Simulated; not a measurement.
# Ta₁₆O₃: geometry relaxation (part 3 of 3)

Continued. System: Ta₁₆O₃ (slab, 19 atoms in the cell). Method: DFT PBE+D3(BJ), scalar-relativistic, plane waves, PAW, no spin polarisation; cutoff 420 eV, 3×3×1 k-mesh, Gaussian smearing of 0.1 eV. The structure derives from an entry of the Crystallography Open Database. The input holds or restrains some coordinates. It belongs to a series of runs on one base structure; here: 1 O3 a cell, tilted, over a bridge Ta-Ta site.

Geometry of the input (Å; fractional positions):
```
6.5699  0.0000  0.0000
0.0000  6.5699  0.0000
0.0000  0.0000  24.4109
Ta 0.2500  0.7500  0.3277
Ta 0.2500  0.2500  0.3277
Ta 0.7500  0.7500  0.3277
Ta 0.7500  0.2500  0.3277
Ta 0.5000  0.5000  0.3950
Ta 0.5000  0.0000  0.3950
Ta 0.0000  0.5000  0.3950
Ta 0.0000  0.0000  0.3950
Ta 0.7500  0.2500  0.4622
Ta 0.7500  0.7500  0.4622
Ta 0.2500  0.2500  0.4622
Ta 0.2500  0.7500  0.4622
Ta 0.0000  0.0000  0.5251
Ta 0.0000  0.5000  0.5251
Ta 0.5000  0.0000  0.5251
Ta 0.5000  0.5000  0.5251
O  -0.2029  0.0922  0.6826
O  -0.0218  0.1141  0.6562
O  0.0000  0.2500  0.6218
```

## Output, continued
```
  k-point 1: bands = ["-66.3966", "-65.8883", "-65.7098", "-65.7032", "-65.6857", "-65.6789", "-65.5634", "-65.2420", "-65.0084", "-64.7385", "-64.6940", "-64.6782", "-64.6471", "-64.6051", "-64.5979", "-64.4666", "-33.1397", "-33.0849", "-32.8070", "-32.6856", "-32.4537", "-32.3633", "-32.3369", "-32.3303", "-32.3272", "-32.3128", "-32.3035", "-32.2951", "-32.2895", "-32.2707", "-32.2030", "-32.1777", "-32.1698", "-32.1228", "-32.1081", "-32.0871", "-32.0762", "-32.0521", "-31.9089", "-31.8648", "-31.7382", "-31.5943", "-31.5535", "-31.5184", "-31.4846", "-31.4547", "-31.4110", "-31.3623", "-31.3504", "-31.2601", "-31.2249", "-31.1788", "-31.1463", "-31.1244", "-31.0528", "-31.0146", "-30.9523", "-30.9351", "-30.9230", "-30.8867", "-30.8592", "-30.8462", "-30.8030", "-30.7324", "-17.1659", "-16.4797", "-16.2970", "-4.5113", "-4.2297", "-3.7493", "-3.5946", "-3.1776", "-3.0374", "-2.9637", "-2.6944", "-2.4366", "-2.2097", "-2.1222", "-1.7087", "-1.5478", "-1.2724", "-1.1939", "-0.9859", "-0.9323", "-0.8983", "-0.8529", "-0.6747", "-0.5972", "-0.3483", "-0.0871", "0.1696", "0.3481", "0.3621", "0.5072", "0.6069", "0.7264", "0.8942", "0.9276", "1.1417", "1.1858", "1.2869", "1.4867", "1.5221", "1.5858", "1.6733", "1.7969", "1.8946", "1.9990", "2.1106", "2.2415", "2.4103", "2.4954", "2.5578", "2.6235", "2.6724", "2.7932", "2.9757", "3.1773", "3.2137", "3.2748", "3.3590", "3.4029", "3.4974", "3.6630", "3.8376", "3.9247", "4.0402", "4.1013", "4.2051", "4.3053", "4.4566", "4.6222", "4.6848", "4.8398", "4.8493", "5.0089"]
  k-point 2: bands = ["-66.3966", "-65.8882", "-65.7097", "-65.7034", "-65.6855", "-65.6791", "-65.5635", "-65.2420", "-65.0084", "-64.7378", "-64.6993", "-64.6711", "-64.6495", "-64.6038", "-64.5993", "-64.4666", "-33.1833", "-33.0733", "-32.8105", "-32.6337", "-32.4499", "-32.3509", "-32.3387", "-32.3350", "-32.3252", "-32.3146", "-32.3041", "-32.2950", "-32.2842", "-32.2735", "-32.2045", "-32.1895", "-32.1661", "-32.1457", "-32.1050", "-32.0970", "-32.0881", "-32.0562", "-31.9193", "-31.8183", "-31.7309", "-31.5887", "-31.5496", "-31.5256", "-31.4980", "-31.4680", "-31.4165", "-31.3712", "-31.3040", "-31.2768", "-31.2249", "-31.1818", "-31.1545", "-31.1184", "-31.0557", "-31.0048", "-30.9586", "-30.9330", "-30.9226", "-30.8851", "-30.8637", "-30.8445", "-30.8034", "-30.7326", "-17.2679", "-16.3962", "-16.2915", "-4.3590", "-4.0220", "-3.8245", "-3.5388", "-3.3708", "-3.2220", "-2.9252", "-2.7502", "-2.5104", "-2.1627", "-1.8803", "-1.7008", "-1.5389", "-1.2888", "-1.1334", "-0.9898", "-0.9650", "-0.9012", "-0.8365", "-0.6468", "-0.5495", "-0.4259", "-0.2014", "0.2496", "0.2900", "0.3975", "0.4839", "0.7147", "0.8400", "0.8833", "0.9096", "1.0169", "1.1488", "1.2531", "1.3643", "1.4681", "1.6474", "1.7103", "1.7938", "1.8821", "1.9584", "2.1137", "2.1427", "2.3633", "2.4198", "2.5308", "2.6038", "2.7951", "2.8772", "3.0930", "3.2066", "3.2245", "3.2932", "3.3638", "3.4128", "3.4594", "3.5111", "3.8408", "3.9360", "4.0754", "4.1059", "4.1976", "4.2386", "4.3260", "4.5307", "4.6725", "4.8017", "4.8627", "4.9568"]
  k-point 4: bands = ["-66.3965", "-65.8883", "-65.7090", "-65.7027", "-65.6863", "-65.6796", "-65.5634", "-65.2420", "-65.0084", "-64.7370", "-64.6996", "-64.6708", "-64.6517", "-64.6036", "-64.5984", "-64.4665", "-33.1393", "-33.0740", "-32.8064", "-32.6843", "-32.4486", "-32.3462", "-32.3137", "-32.3109", "-32.3031", "-32.2911", "-32.2813", "-32.2787", "-32.2736", "-32.2705", "-32.2147", "-32.1864", "-32.1570", "-32.1536", "-32.1275", "-32.1260", "-32.1120", "-32.0718", "-31.9061", "-31.8841", "-31.7345", "-31.5949", "-31.5398", "-31.5110", "-31.4759", "-31.4672", "-31.4306", "-31.3714", "-31.3368", "-31.2966", "-31.2402", "-31.2014", "-31.1444", "-31.0966", "-31.0621", "-30.9962", "-30.9608", "-30.9373", "-30.9251", "-30.8724", "-30.8613", "-30.8422", "-30.8040", "-30.7253", "-17.1629", "-16.4799", "-16.2941", "-4.3486", "-3.9913", "-3.7859", "-3.4176", "-3.1787", "-2.9519", "-2.9075", "-2.5733", "-2.3605", "-2.2326", "-2.1355", "-1.8236", "-1.5787", "-1.3522", "-1.1520", "-0.9396", "-0.5308", "-0.4790", "-0.3997", "-0.3561", "-0.2896", "-0.0263", "0.0964", "0.1436", "0.2201", "0.3614", "0.5074", "0.6026", "0.7552", "0.8265", "0.8764", "0.9963", "1.0817", "1.1171", "1.1806", "1.2494", "1.4285", "1.4923", "1.5411", "1.6204", "1.6947", "1.7634", "1.8150", "1.9099", "1.9767", "2.3506", "2.3755", "2.6847", "2.7757", "2.8438", "2.8871", "2.9409", "2.9806", "3.0480", "3.2846", "3.2963", "3.4113", "3.5063", "3.7511", "3.8488", "3.9991", "4.1983", "4.2797", "4.3734", "4.5077", "4.5512", "4.6338", "4.8211", "5.0202"]
--- Relaxed structure (32 steps of the walk, 32 accepted, 0 SCFs on fresh bases) ---
  F+E_penalty+E_count = -160616.94335896 eV   max|allowed force component| = 3.138e-2 eV/Å
  atoms:
    - { symbol: Ta, position: [0.25, 0.7499999999999999, 0.3277221828] }
    - { symbol: Ta, position: [0.25, 0.25, 0.3277221828] }
    - { symbol: Ta, position: [0.7499999999999999, 0.7499999999999999, 0.3277221828] }
    - { symbol: Ta, position: [0.7499999999999999, 0.25, 0.3277221828] }
    - { symbol: Ta, position: [0.5, 0.5, 0.3950065516] }
    - { symbol: Ta, position: [0.5, 0.0, 0.3950065516] }
    - { symbol: Ta, position: [0.0, 0.5, 0.3950065516] }
    - { symbol: Ta, position: [0.0, 0.0, 0.3950065516] }
    - { symbol: Ta, position: [0.7446476539025502, 0.24853962734656576, 0.4580621897821296] }
    - { symbol: Ta, position: [0.7547941660817202, 0.7555913850134449, 0.4585821010552664] }
    - { symbol: Ta, position: [0.2501175550218252, 0.2442213896580285, 0.46472659559942864] }
    - { symbol: Ta, position: [0.2496220520080066, 0.7492582536365219, 0.4620826269587961] }
    - { symbol: Ta, position: [-0.027556663038033065, -0.021104702969648458, 0.5455664723178488] }
    - { symbol: Ta, position: [-0.004652563992985557, 0.5142382339539463, 0.5352256137785631] }
    - { symbol: Ta, position: [0.5276139890760856, -0.010777144640607292, 0.5304827034524892] }
    - { symbol: Ta, position: [0.5268154672039344, 0.5125698154315185, 0.519630902619723] }
    - { symbol: O, position: [-0.28037238209142223, 0.02075981219140228, 0.5881229419876224] }
    - { symbol: O, position: [0.014616163749325494, -0.2717795967332083, 0.5876847466150409] }
    - { symbol: O, position: [0.12131392354726217, 0.2447374575748525, 0.5545290252428249] }
```

## Trajectory as extended XYZ (Å, eV, eV/Å), 5 of the 32 frames kept, from step=1 to step=32
```
19
Lattice="6.5699 0.0000 0.0000 0.0000 6.5699 0.0000 0.0000 0.0000 24.4109" Properties=species:S:1:pos:R:3:forces:R:3 step=1 energy=-160602.26188
Ta    1.6425    4.9274    8.0000   -0.0026  -0.0058   0.5882
Ta    1.6425    1.6425    8.0000    0.0082   0.0001   0.5927
Ta    4.9274    4.9274    8.0000   -0.0346  -0.0096   0.5812
Ta    4.9274    1.6425    8.0000   -0.0143   0.0069   0.6143
Ta    3.2849    3.2849    9.6425    0.0025  -0.0034  -0.4925
Ta    3.2849    0.0000    9.6425    0.0069   0.0027  -0.5309
Ta    0.0000    3.2849    9.6425   -0.0033  -0.0517  -0.5899
Ta    0.0000    0.0000    9.6425   -0.0032   0.0407  -0.5962
Ta    4.9274    1.6425   11.2826   -0.0166  -0.0210  -0.0684
Ta    4.9274    4.9274   11.2826   -0.0043  -0.0224   0.1008
Ta    1.6425    1.6425   11.2826    0.0542   0.0084  -0.0275
Ta    1.6425    4.9274   11.2826    0.0143  -0.0086   0.0742
Ta    0.0000    0.0000   12.8193    0.0534   0.5061   0.6322
Ta    0.0000    3.2849   12.8193   -0.0783  -0.4570   0.6446
Ta    3.2849    0.0000   12.8193    0.0418  -0.0100  -0.1511
Ta    3.2849    3.2849   12.8193   -0.0068   0.0554  -0.2299
O    -1.3329    0.6058   16.6628    0.3823   0.5707  -0.8839
O    -0.1433    0.7494   16.0194   -0.5194  -4.1385   3.7597
O     0.0000    1.6425   15.1793    0.1195   3.5374  -4.0184
19
Lattice="6.5699 0.0000 0.0000 0.0000 6.5699 0.0000 0.0000 0.0000 24.4109" Properties=species:S:1:pos:R:3:forces:R:3 step=9 energy=-160607.20104
Ta    1.6425    4.9274    8.0000   -0.0752  -0.0089   0.6730
Ta    1.6425    1.6425    8.0000   -0.1848   0.0064   0.8730
Ta    4.9274    4.9274    8.0000    0.0856   0.0241   0.6698
Ta    4.9274    1.6425    8.0000    0.1851  -0.0606   0.7731
Ta    3.2849    3.2849    9.6425   -0.0207   0.1825  -0.6560
Ta    3.2849    0.0000    9.6425    0.0105  -0.1112  -0.5751
Ta    0.0000    3.2849    9.6425    0.0301   0.1845  -0.7574
Ta    0.0000    0.0000    9.6425    0.0805  -0.0168  -0.9665
Ta    4.9448    1.6408   11.2573   -0.0063  -0.0050  -0.0255
Ta    4.9581    4.9551   11.3041   -0.0170   0.0020  -0.0574
Ta    1.6411    1.6388   11.2439    0.1111   0.0062  -0.0996
Ta    1.6185    4.9574   11.3094    0.0118  -0.0367  -0.0067
Ta    0.0274    0.2198   13.1526   -0.1764   0.2551   0.8333
Ta   -0.0134    3.2383   12.9597   -0.0124  -0.2338   0.4417
Ta    3.3056   -0.0175   12.7573   -0.0120   0.3019   0.2615
Ta    3.3018    3.3263   12.7267    0.0303  -0.0739  -0.1487
O    -1.5903    0.4032   16.0792   -0.0306  -0.0784  -0.4741
O    -0.3859    0.0597   15.8585   -0.0368  -0.5362  -0.6247
O     0.2025    1.8532   14.2419    0.0254   0.1991  -0.1325
19
Lattice="6.5699 0.0000 0.0000 0.0000 6.5699 0.0000 0.0000 0.0000 24.4109" Properties=species:S:1:pos:R:3:forces:R:3 step=17 energy=-160611.30111
Ta    1.6425    4.9274    8.0000   -0.0414  -0.0057   0.9475
Ta    1.6425    1.6425    8.0000   -0.0477  -0.1776   1.0779
Ta    4.9274    4.9274    8.0000    0.0619  -0.0344   0.9831
Ta    4.9274    1.6425    8.0000   -0.0150  -0.0249   0.8828
Ta    3.2849    3.2849    9.6425   -0.1976   0.2542  -0.3258
Ta    3.2849    0.0000    9.6425   -0.0283   0.0015  -0.6211
Ta    0.0000    3.2849    9.6425    0.1486   0.4329  -0.6763
Ta    0.0000    0.0000    9.6425    0.2775   0.1487  -0.8290
Ta    4.9605    1.6449   11.2774    0.0407   0.0597  -0.0861
Ta    4.9395    4.9884   11.3244    0.0110  -0.0640  -0.1258
Ta    1.6511    1.6440   11.2826    0.0020   0.0946  -0.0723
Ta    1.6285    5.0275   11.3944    0.0215   0.0044   0.0016
Ta   -0.1216    0.2726   13.4581    0.3385  -0.2214   0.0079
Ta   -0.0335    3.3020   13.0112   -0.0439   0.1017  -0.0358
Ta    3.4772    0.0774   13.0712    0.2325   0.0608   0.2088
Ta    3.3320    3.3054   12.7087    0.0861  -0.0714   0.0014
O    -1.7840    0.0861   14.7381   -0.8362  -0.1377  -0.7204
O    -0.5219   -0.6884   15.1562   -0.0746  -0.2286  -0.7045
O     0.2687    1.9848   14.3391    0.0636  -0.1916   0.0878
19
Lattice="6.5699 0.0000 0.0000 0.0000 6.5699 0.0000 0.0000 0.0000 24.4109" Properties=species:S:1:pos:R:3:forces:R:3 step=24 energy=-160616.50379
Ta    1.6425    4.9274    8.0000   -0.1345  -0.0144   1.2787
Ta    1.6425    1.6425    8.0000   -0.0367  -0.0873   1.2749
Ta    4.9274    4.9274    8.0000    0.1081  -0.1084   1.1248
Ta    4.9274    1.6425    8.0000    0.2127  -0.0398   1.2327
Ta    3.2849    3.2849    9.6425   -0.2092   0.1462  -1.1191
Ta    3.2849    0.0000    9.6425   -0.4225   0.2373  -1.0360
Ta    0.0000    3.2849    9.6425    0.1945   0.2898  -1.0947
Ta    0.0000    0.0000    9.6425    0.1484   0.2953  -1.1802
Ta    4.9426    1.6726   11.2006   -0.1283  -0.1282   0.1384
Ta    4.9276    4.9914   11.2559   -0.0711  -0.0688   0.0602
Ta    1.6195    1.6678   11.2919    0.1143  -0.1473   0.0093
Ta    1.6061    4.9700   11.3253    0.0189  -0.0809  -0.0106
Ta   -0.3296    0.1021   13.5944   -0.0510   0.6055  -0.3547
Ta   -0.0630    3.4635   13.2486    0.1380   0.2453   0.4534
Ta    3.3470    0.0807   12.9270   -0.1302   0.0428  -0.4146
Ta    3.3683    3.3076   12.6846   -0.1415   0.1629  -0.0046
O    -2.1061    0.2827   14.4176    0.3922  -0.1839   0.4552
O     0.0808   -1.5325   14.4763    0.0572  -0.7778  -0.4523
O     0.2541    1.8694   14.3057   -0.0583  -0.3867  -0.3572
19
Lattice="6.5699 0.0000 0.0000 0.0000 6.5699 0.0000 0.0000 0.0000 24.4109" Properties=species:S:1:pos:R:3:forces:R:3 step=32 energy=-160616.94336
Ta    1.6425    4.9274    8.0000   -0.0841   0.0467   1.0703
Ta    1.6425    1.6425    8.0000   -0.0206  -0.0329   1.2212
Ta    4.9274    4.9274    8.0000    0.0736   0.0402   0.8665
Ta    4.9274    1.6425    8.0000    0.0617  -0.0260   1.1040
Ta    3.2849    3.2849    9.6425   -0.3367  -0.1550  -1.1672
Ta    3.2849    0.0000    9.6425   -0.3878   0.1390  -1.2270
Ta    0.0000    3.2849    9.6425    0.3104  -0.3504  -0.9257
Ta    0.0000    0.0000    9.6425    0.3815   0.3543  -0.9352
Ta    4.8923    1.6329   11.1817   -0.0284  -0.0109  -0.0063
Ta    4.9589    4.9642   11.1944   -0.0254  -0.0164  -0.0216
Ta    1.6432    1.6045   11.3444    0.0314   0.0075  -0.0041
Ta    1.6400    4.9225   11.2799    0.0150  -0.0047  -0.0169
Ta   -0.1810   -0.1387   13.3178    0.0197  -0.0144   0.0306
Ta   -0.0306    3.3785   13.0654   -0.0066   0.0149   0.0183
Ta    3.4664   -0.0708   12.9496   -0.0087   0.0123   0.0136
Ta    3.4611    3.3675   12.6847   -0.0082   0.0006  -0.0093
O    -1.8420    0.1364   14.3566   -0.0072  -0.0008  -0.0097
O     0.0960   -1.7856   14.3459    0.0094   0.0036   0.0007
O     0.7970    1.6079   13.5366    0.0111  -0.0077  -0.0022
```

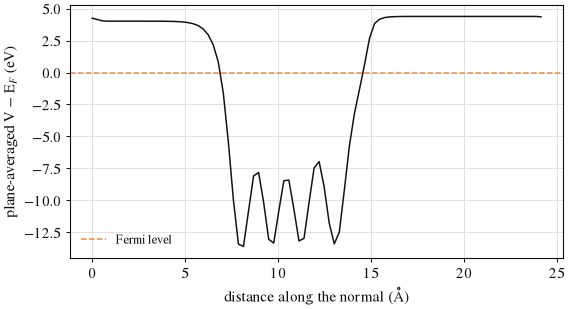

**Figure 1.** Plane average of the electrostatic potential energy of an electron across the cell, from the Fermi level. The vacuum level lies 4.38 eV above the Fermi level on the upper side and 4.01 eV on the lower.

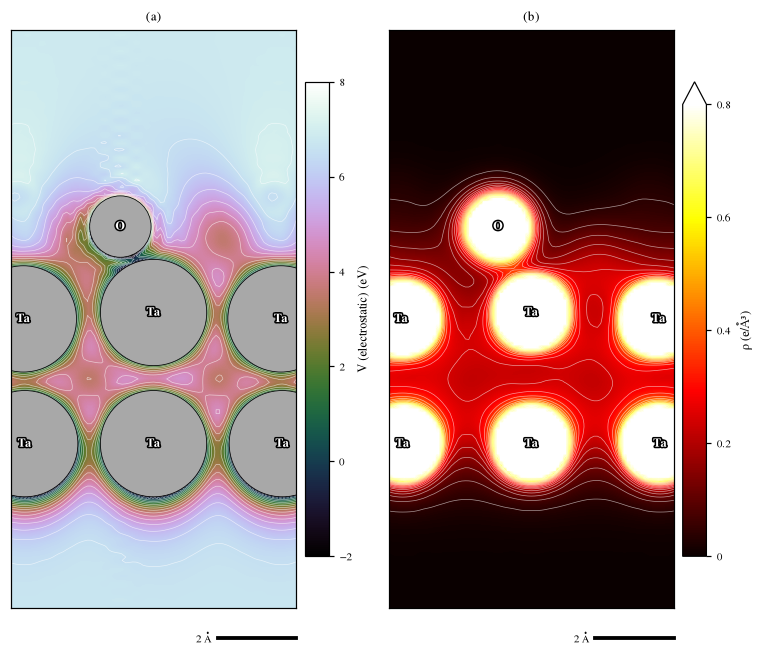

**Figure 2.** (a) electrostatic potential (local pseudopotential plus Hartree) felt by an electron; (b) valence electron density on the (010) plane of the calculation cell, a cut from vacuum to vacuum. Grey discs, where drawn, cover atomic cores. The section cuts through Ta and O sites. The density dies away to nearly zero in the vacuum. In a PAW calculation such maps are meaningful between the atoms, not at the nuclei.

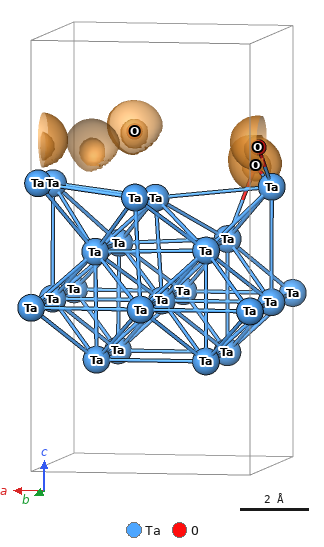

**Figure 3.** Isosurface of the electron localisation function at 0.75 (orange), seen at an oblique angle. Core shells and regions of very low density are left out. Sticks mark near contacts. Counts are for one cell; the picture repeats the cell along the surface.  Values along some short contacts: Ta–O (1.90 Å): the ELF peaks at about 0.80 in the valence shell of O, 0.5 Å from its nucleus, and drops to about 0.30 between the two atoms (a polar contact without a shared pair, in a metal). Ta–Ta (2.65 Å): the ELF is about 0.35 at the midpoint (no localised pair between them).

Run time: the PBE+D3(BJ) relaxation behind this (19 atoms in its input) took 21 min of wall time on 4 threads of Arm Neoverse V1, with a peak memory of 2.9 GiB. Launch command: `dft run input.yaml --threads 4 --pin off --max-ram 10240MiB --backend cpu --events-out ev --progress --plain --runs-dir out`. The host was shared, and the program was a development build.
